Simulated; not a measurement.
# NbAgO3 (Pm-3m): phonons and vibrational spectra, part 2 of 2

Aim: the phonons of NbAgO3 (Pm-3m) at a cell relaxed beforehand at this level. After the zone centre comes a 4×4×4 q mesh on a 8×8×8 k mesh.

DFT PBEsol, scalar-relativistic, plane waves, PAW; PAW set soft_1.

So far. Step 2 (Modes at Γ): Before it was imposed, the acoustic sum rule was missed by 1.4e-4 eV/Å² and the charge sum rule by 0.0048 e. Small misses are needed for a sound result but don't prove that mesh and cutoff are converged. The lowest optical mode is imaginary, 179.2i cm⁻¹, so the energy falls along it.

## (3) Response at finite wavevector

Stability and thermal properties need the whole zone. Linear response on a 4×4×4 q mesh gives force constants as far as a supercell of that size would, and the tensors from the zone-centre run are typed in so that the long-range dipole term is interpolated apart.

Contents of input.yaml:

```yaml
crystal:
  lattice:
    - [3.9502618676, 0.0, 0.0]
    - [0.0, 3.9502618676, 0.0]
    - [0.0, 0.0, 3.9502618676]
  atoms:
    - { symbol: Nb, position: [0.0, 0.0, 0.0] }
    - { symbol: Ag, position: [0.5, 0.5, 0.5] }
    - { symbol: O, position: [0.5, 0.0, 0.0] }
    - { symbol: O, position: [0.0, 0.5, 0.0] }
    - { symbol: O, position: [0.0, 0.0, 0.5] }
kpoints:
  mp_grid: { grid: [8, 8, 8] }
hamiltonian:
  xc: pbesol
  pseudopotentials: { kind: paw, paw: { folder: soft_1 }, xc_functional: pbe }
scf:
  occupations: { method: fixed }
output:
  eigenvalues: true
phonons:
  method: dfpt
  qmesh: [4, 4, 4]
  temperatures: { t_max: 1000, t_step: 50 }
  qpath:
    path:
      - [[0.0, 0.0, 0.0], [0.0, 0.5, 0.0], [0.5, 0.5, 0.0], [0.0, 0.0, 0.0], [0.5, 0.5, 0.5], [0.0, 0.5, 0.0]]
      - [[0.5, 0.5, 0.5], [0.5, 0.5, 0.0]]
    npoints: 10
  non_analytic_term:
    high_frequency_dielectric_tensor: [[7.9058, 0.0, 0.0], [0.0, 7.9058, 0.0], [0.0, 0.0, 7.9058]]
    born_effective_charges:
      - { species: Nb, tensor: [[9.7984, 0.0, 0.0], [0.0, 9.7984, 0.0], [0.0, 0.0, 9.7984]] }
      - { species: Ag, tensor: [[1.5883, 0.0, 0.0], [0.0, 1.5883, 0.0], [0.0, 0.0, 1.5883]] }
      - { species: O, tensor: [[-7.6545, 0.0, 0.0], [0.0, -1.8661, 0.0], [0.0, 0.0, -1.8661]] }
      - { species: O, tensor: [[-1.8661, 0.0, 0.0], [0.0, -7.6545, 0.0], [0.0, 0.0, -1.8661]] }
      - { species: O, tensor: [[-1.8661, 0.0, 0.0], [0.0, -1.8661, 0.0], [0.0, 0.0, -7.6545]] }
    source: "zone-centre run at this cell"
```

On the command line:

```bash
$ dft run input.yaml --threads 4 --pin off --max-ram 10240MiB --backend cpu --events-out ev --progress --plain --runs-dir out
```

Numbers of over 12 decimals in the logs are rounded to 6 here.

Output:

```text
[...]
Crystal: 5 atoms, lattice volume = 61.642 Å³
Basis set: ecut = 420 eV, 1213 PW (Γ), exchange–correlation on 54×54×54 points (8 copies of the dense FFT grid, shifted against one another)
Bands: 30, of which v1, the nominal top of the filled ones, is band 25 counted from 1 (24 counted from 0)
Symmetry: 48 space group operations
k-points: 35 of 512
[...]
SCF iter   1: F=—  HF=-13703.012413 eV  |F-HF|=—  |Δ(HF+E_count)|=         —  Δρ=8.30e-2  dr2=4.71e0  ethr=3.10e-3  ⟨swp⟩=4.0  Hψ=3362  notcnv=0  defer=58
[...]
SCF iter  11: F=-13701.841628 eV  HF=-13701.841628 eV  |F-HF|=0.00e0  |Δ(HF+E_count)|=  3.64e-12  Δρ=1.27e-7  dr2=6.59e-12  ethr=1.00e-12  ⟨swp⟩=11.3  Hψ=5426  notcnv=0
SCF 1 converged in 11 iterations: F = -13701.841628 eV  dr2 = 6.59e-12
[...]
NSCF: frozen V_eff on 35 k-points
[...]
DFPT response loops at q = (0, 0, 0) (fractional): preconditioner auto → Resta (q_TF=auto, 2.635 Å⁻¹)  ε∞=6.5 (no band partly filled); β = 1.00, the filter's whole step (`scf.mixing.beta` (0.50) is not read by the response loops at its default; to damp them type it under 1.00, their step now; it binds the ground state too); Broyden in place of MSR1
[...]
SCF converged after 11 iterations
Free energy (F): -13701.841628 eV
[...]
Internal energy: -13701.841628 eV  (E = F + TS)
E sigma→0 (E₀):  -13701.841628 eV
Fermi energy:    10.717965 eV
[...]
--- Band table (eV; the first three rows and the last of 35) ---
  k-point 0: bands = [... 21 lower, 9.2286, 9.5980, 9.5980, 9.5980, 12.3014, 12.3014, 12.3014, 12.3728, ... 1 higher]
  k-point 1: bands = [... 21 lower, 9.4784, 9.6498, 9.6705, 9.6705, 12.2760, 12.7232, 12.7232, 12.7756, ... 1 higher]
  k-point 2: bands = [... 21 lower, 9.3595, 10.0838, 10.0998, 10.0998, 12.2134, 13.6170, 13.6170, 13.6968, ... 1 higher]
  k-point 34: bands = [... 21 lower, 9.4164, 10.3595, 10.3595, 10.3595, 14.0650, 15.9615, 15.9615, 15.9615, ... 1 higher]
--- Phonons (Γ-DFPT): 4 representative perturbations + reference (Σ response iterations 12) ---
  ASR residual: 3.397e-4 → 0.000e0 eV/Å²; symmetrization residual: 9.013e-6 eV/Å²
  ASR residual per site (eV/Å²): 2.14e-4 5.03e-5 3.40e-4 3.40e-4 3.40e-4
[...]
--- Phonons (arbitrary-q DFPT): 10 irreducible q on the 4×4×4 mesh ---
  q = [0.0000, 0.0000, 0.0000] (star 1, of the zone-centre solve; hermiticity 1.79e-6, symmetrization 1.47e-12): -179.23 -179.23 -179.23 -0.00 0.00 0.00 56.28 56.28 56.28 105.96 105.96 105.96 499.00 499.00 499.00
  q = [0.0000, 0.0000, 0.2500] (star 6, 9 solved perturbations in 1560 linear systems a pass and spin channel, the states on 200 of 512 k-point pairs; hermiticity 5.00e-7, symmetrization 1.36e-12): -138.78 -138.78 34.15 34.15 55.82 55.82 59.67 127.94 181.05 189.84 189.84 372.64 492.01 492.01 811.16
[...]
q = [0.0000, 0.2500, -0.5000] (star 12, 15 solved perturbations on 200 of 512 k-point pairs; hermiticity 4.71e-7, symmetrization 9.24e-15): -88.67 -76.76 41.63 42.29 44.14 165.38 179.82 201.61 256.42 256.47 323.61 398.82 472.57 534.51 859.52
[...]
sum rule: each row above includes the acoustic sum rule's correction from the zone centre's row sums; it moved no ω² by more than (2.40 cm⁻¹)²
  mesh force constants: q→R imaginary residual 7.60e-19; ASR residual 3.397e-4 → 0.000e0 eV/Å²; symmetrization residual 1.421e-14 eV/Å²
  interpolated dispersion: 63 rows × 15 modes
  density of states and harmonic sums: on the 16×16×16 q-mesh, interpolated from the force constants of a 4×4×4 supercell (with the dipole–dipole term of supplied tensors)
  largest difference from the sums on the solved wave vectors: F 3.46e-2 eV, S 5.83e-5 and C_V 2.35e-5 eV/K
  zero-point energy: 0.229812 eV/cell   skipped modes (ω ≤ 0): 286, of them read as no rigid motion or as one in doubt: 283 (1.584e0 modes/cell left out, lowest -179.23 cm⁻¹)   left out of the sums: 1.06e-1 of the cell's modes: C_V's classical limit lies that fraction below 3 k_B per atom; for a crystal, a wire or a layer, F and S can be off by more, and a phonons.interpolated_qmesh denser along its periods is the remedy for the sampling
```

The job ended after 12 min (4 threads of Arm Neoverse V2, shared host; peak memory 2.3 GiB; 47 min of CPU time).

Numbers from this step:

| Item | Value |
| --- | --- |
| sum-rule residual before enforcement | 3.40e-4 eV/Å² |
| lowest frequency on the path | -179.2 cm⁻¹ |
| highest frequency on the path or at a solved wavevector | 923.8 cm⁻¹ |
| lowest mode on the q mesh (acoustic modes at Γ apart) | -179.2 cm⁻¹ |

Frequencies (cm⁻¹) solved at each irreducible wavevector; negative means imaginary. Frequencies by wavevector, by row:

```csv
q in reciprocal lattice units,star,mode 1,mode 2,mode 3,mode 4,mode 13,mode 14,mode 15
0 0 0,1,-179.2,-179.2,-179.2,0,499,499,499
0 0 0.25,6,-138.8,-138.8,34.1,34.1,492,492,811.2
0 0 -0.5,3,-122.5,-122.5,41.5,41.5,482.2,482.2,825.6
0 0.25 0.25,12,-95.8,-35.5,34.9,43,483.9,533.9,842
0 0.25 -0.5,12,-88.7,-76.8,41.6,42.3,472.6,534.5,859.5
0 -0.5 -0.5,3,-162.3,-85.6,40.8,40.8,459.3,538.8,884.3
0.25 0.25 0.25,8,-46.4,33.7,33.7,42,519.9,519.9,869.2
0.25 0.25 -0.5,12,-92.8,21.3,40.3,42,506.1,524,886.5
0.25 -0.5 -0.5,6,-159.1,-35.8,-35.8,44.7,497.4,516.7,906.5
-0.5 -0.5 -0.5,1,-155.9,-155.9,-155.9,48.5,492.6,492.6,923.8
```

Interpolated from a 4×4×4 q mesh, with the LO-TO term (at Γ the limit along the path; where Γ stands inside the path, tables give the limit on arrival). The phonon branches at the labelled points (cm⁻¹):

```csv
point,branch 1,branch 2,branch 3,branch 4,branch 12,branch 13,branch 14,branch 15
Γ,-179,-179,0,0,344,499,499,787
X,-122,-122,42,42,410,482,482,826
M,-162,-86,41,41,383,459,539,884
Γ,-179,-179,0,0,344,499,499,787
R,-156,-156,-156,48,370,493,493,924
X,-122,-122,42,42,410,482,482,826
jump to R,-156,-156,-156,48,370,493,493,924
M,-162,-86,41,41,383,459,539,884
```

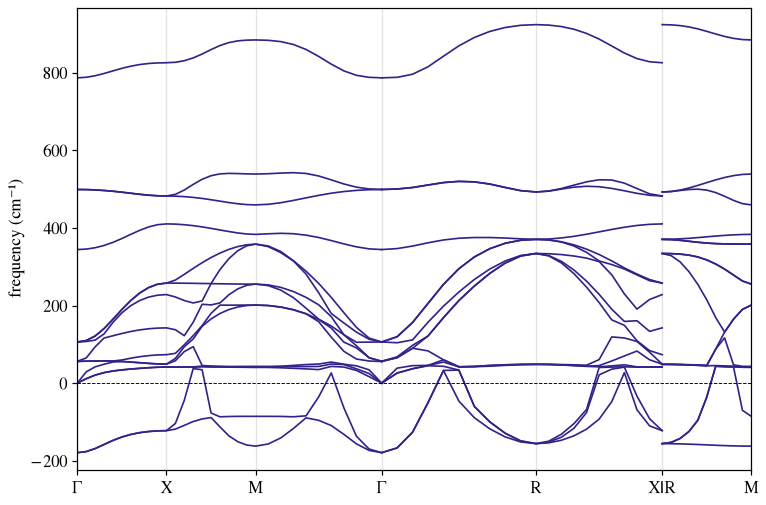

Phonon branches along the path.

The phonon density of states has structure finer than the step of the table below, so its rows give means over 100 cm⁻¹, whole bins alone (the curve runs from -185 to 925 cm⁻¹). Peaks (cm⁻¹: height): 45.0: 0.193, 385.0: 0.0399, 495.0: 0.0366.

Tetrahedra on a 16×16×16 mesh, mean over bins of 10 cm-1. Interpolated from a 4×4×4 q mesh. Table of phonon density of states by wavenumber; means over each step:

```csv
wavenumber (cm⁻¹),phonon density of states (1/cm⁻¹/cell)
-100,0.0119
0,0.0271
100,0.0260
200,0.0199
300,0.0222
400,0.0120
500,0.0199
600,8.1e-5
700,5.0e-6
800,0.00366
```

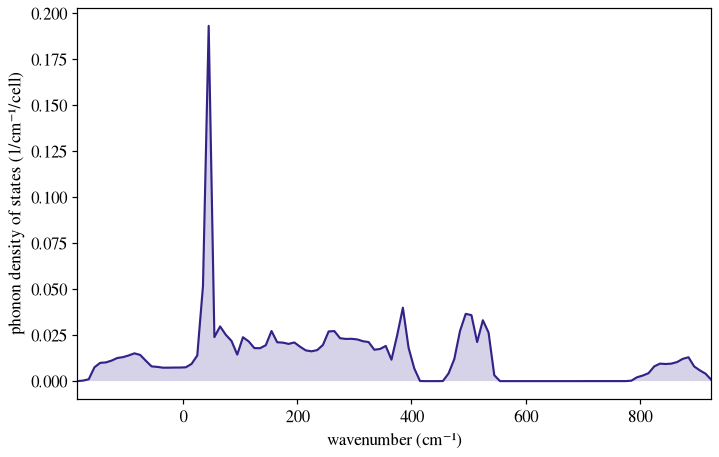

Phonon density of states against wavenumber.

The partial phonon density of states has structure finer than the step of the table below, so its rows give means over 100 cm⁻¹, whole bins alone (the curve runs from -189 to 961 cm⁻¹). Peaks (cm⁻¹: height): Ag 42.2: 0.117; Nb -88.0: 0.00693, 114.5: 0.0093, 172.4: 0.0129, 230.3: 0.0103, 273.7: 0.0111, 309.8: 0.0110, 389.4: 0.00816; O -124.1: 0.0103, 143.5: 0.0154, 259.2: 0.0178, 382.1: 0.0226, 497.9: 0.0338, 881.2: 0.0117.

Phonopy on the run's constants, 15x15x15 mesh, Gaussian sigma 8.2 cm-1. Interpolated from a 4×4×4 q mesh. The partial phonon density of states by wavenumber; means over each step; values in 1/cm⁻¹/cell:

```csv
wavenumber (cm⁻¹),Ag,Nb,O
-100,2.2e-4,0.00414,0.00832
0,0.0223,0.00109,0.00338
100,0.00720,0.00526,0.0132
200,1.8e-4,0.00729,0.0122
300,9.4e-5,0.00822,0.0137
400,3.5e-5,0.00355,0.00859
500,0,3.0e-5,0.0197
600,0,0,2.4e-4
700,0,0,0
800,4.5e-6,1.8e-4,0.00349
900,5.9e-7,1.3e-4,0.00618
```

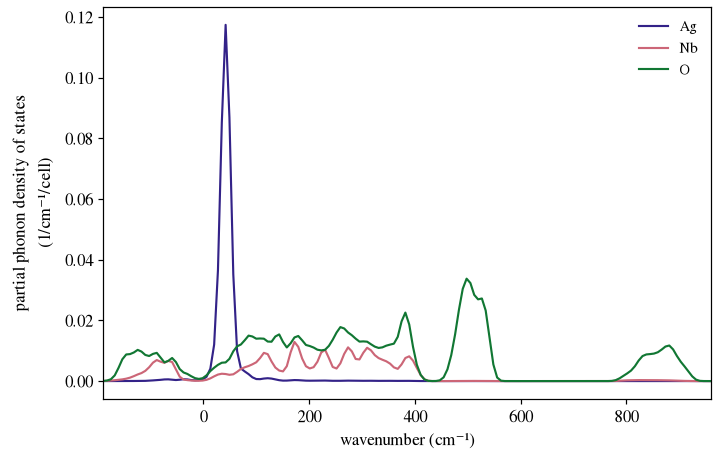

Partial phonon density of states, plotted against wavenumber.

Symmetry leaves 10 wavevectors to solve. The lowest mode among them, the acoustic zeros apart, lies at Γ and is imaginary, 179.2i cm⁻¹, so the energy falls along it.

## (4) Isotope substitution, element Ag, natural mass 107.868 amu

An isotope changes the mass and not the force constants, so no new electronic calculation is needed; the shifts show which modes move this element.

The same force constants with the mass of Ag changed from 107.868 to 108.905 u (phonopy, no LO-TO term). Both lists are sorted by frequency; levels can cross, so a row need not hold one and the same mode. Modes under 3 cm⁻¹ are left out. Isotope shifts, by row, the first 40 of 57 rows:

```csv
q,rank,natural mass (cm⁻¹),changed mass (cm⁻¹)
0 0 0,1,-179.2,-179.2
0 0 0,2,-179.2,-179.2
0 0 0,3,-179.2,-179.2
0 0 0,7,56.28,56.13
0 0 0,8,56.28,56.13
0 0 0,9,56.28,56.13
0 0 0,10,106,106
0 0 0,11,106,106
0 0 0,12,106,106
0 0 0,13,499,499
0 0 0,14,499,499
0 0 0,15,499,499
0 0 0.25,1,-138.8,-138.8
0 0 0.25,2,-138.8,-138.8
0 0 0.25,3,34.15,34.04
0 0 0.25,4,34.15,34.04
0 0 0.25,5,55.82,55.73
0 0 0.25,6,55.82,55.73
0 0 0.25,7,59.67,59.39
0 0 0.25,8,127.9,127.9
0 0 0.25,9,181.1,181.1
0 0 0.25,10,189.8,189.8
0 0 0.25,11,189.8,189.8
0 0 0.25,12,372.6,372.6
0 0 0.25,13,492,492
0 0 0.25,14,492,492
0 0 0.25,15,811.2,811.1
0 0 -0.5,1,-122.5,-122.5
0 0 -0.5,2,-122.5,-122.5
0 0 -0.5,3,41.51,41.31
0 0 -0.5,4,41.51,41.31
0 0 -0.5,5,48.94,48.94
0 0 -0.5,6,48.94,48.94
0 0 -0.5,7,73.27,72.92
0 0 -0.5,8,142.4,142.4
0 0 -0.5,9,228.2,228.2
0 0 -0.5,10,257.8,257.8
0 0 -0.5,11,257.8,257.8
0 0 -0.5,12,410.3,410.3
0 0 -0.5,13,482.2,482.2
```

A mode of this element alone would shift by -0.48 %. The highest zone-centre frequency without the field goes from 499.0 to 499.0 cm⁻¹ (+0.0 %).

## (5) Another isotope, element O, natural mass 15.999 amu

The same for O, from 16.00 to 18.00 u.

A mode of this element alone would shift by -5.72 %. The highest zone-centre frequency without the field goes from 499.0 to 470.5 cm⁻¹ (-5.7 %).

## (6) Results

```json
{
 "space group (within 0.01 Å)": "Pm-3m",
 "volume per atom": "12.3 Å³",
 "gap on the k-mesh": "1.40 eV",
 "highest optical mode at the zone centre (no LO-TO term)": "499 cm⁻¹",
 "top of the zone-centre spectrum with the field": "787 cm⁻¹",
 "lowest optical zone-centre mode": "-179 cm⁻¹",
 "mean high-frequency dielectric constant": "7.91",
 "largest Born charge (third of the trace)": "9.80 e",
 "lowest mode on the q mesh (acoustic modes at Γ apart)": "-179 cm⁻¹",
 "highest frequency on the path or at a solved wavevector": "924 cm⁻¹",
 "imaginary modes on the 4×4×4 q mesh": "yes"
}
```

**Reading.** Modes are clearly imaginary (beyond 10i cm⁻¹) at 10 of the 10 irreducible wavevectors, most at Γ (179.2i cm⁻¹), so this structure is not a minimum of the energy. Without the field, the optical modes at Γ span -179 to 499 cm⁻¹ (negative means imaginary). The highest mode in this list at Γ, 499.0 cm⁻¹, is mostly motion of O (100 % of the kinetic energy). With the macroscopic field of the longitudinal modes the top of the zone-centre spectrum lies at 787 cm⁻¹, against 499 cm⁻¹ without it. Among the real modes, the strongest infrared line is at 499 cm⁻¹. The PAW files were made for PBE and serve the other functionals too. These are harmonic frequencies at zero temperature: anharmonic shifts, linewidths and thermal expansion are left out.

[Logs are printed without paths, hosts, clocks, repeated set-up lines and the standing remarks that a program may print on its own settings, such as how far it seeks lower states.]

[Hosts, paths, dates, database ids (printed as entryN), source tags and the programs' standing remarks are cut or masked in the printed files.]
